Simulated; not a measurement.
# ZrO₂: electron bands

ZrO₂ (space group P4₂/nmc, No. 137), a = 3.584 Å and c = 5.178 Å. These bands were calculated with the PBEsol functional (a plane-wave cutoff of 600 eV and 6 × 6 × 4 k-points). Dots are the computed points. Zero is the top of the valence band.

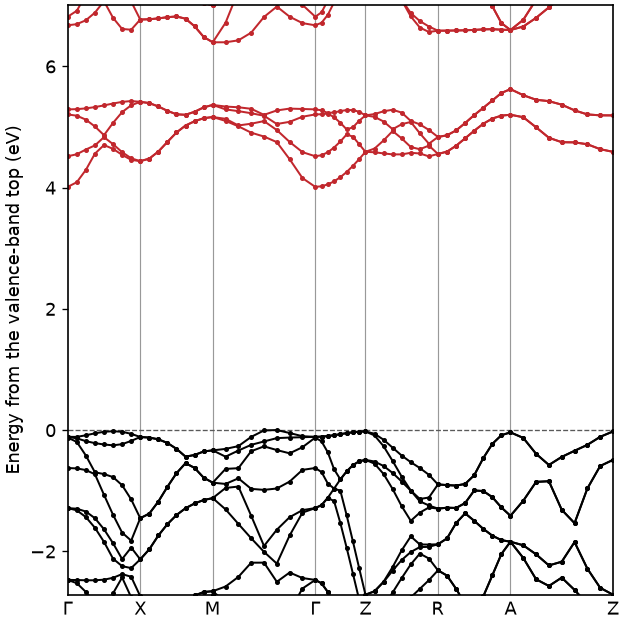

On the lines shown, the highest filled state is between Γ and M (about 37 % of the way from Γ), the lowest empty one at Γ. That makes an indirect gap of 4.01 eV. Vertical transitions start at 4.12 eV, at Γ. PBEsol as a rule gives too small a gap, so the measured one is probably larger. Pure ZrO₂ takes this form only at high temperature.

| point | highest filled (eV) | lowest empty (eV) | difference (eV) |
| --- | --- | --- | --- |
| Γ | −0.11 | 4.01 | 4.12 |
| X | −0.11 | 4.44 | 4.55 |
| M | −0.33 | 5.16 | 5.50 |
| Z | −0.02 | 4.59 | 4.61 |
| R | −0.90 | 4.55 | 5.45 |
| A | −0.04 | 5.20 | 5.24 |

Cost of the run (SCF, dense-mesh levels and bands, from a saved state, PBEsol, ZrO2, 6 atoms, k-mesh 6×6×4, cutoff 600 eV, dense mesh 14×14×10): 6.7 s of wall time on 8 threads of Arm Neoverse V1, shared host. The earlier runs whose files it reads are not counted.
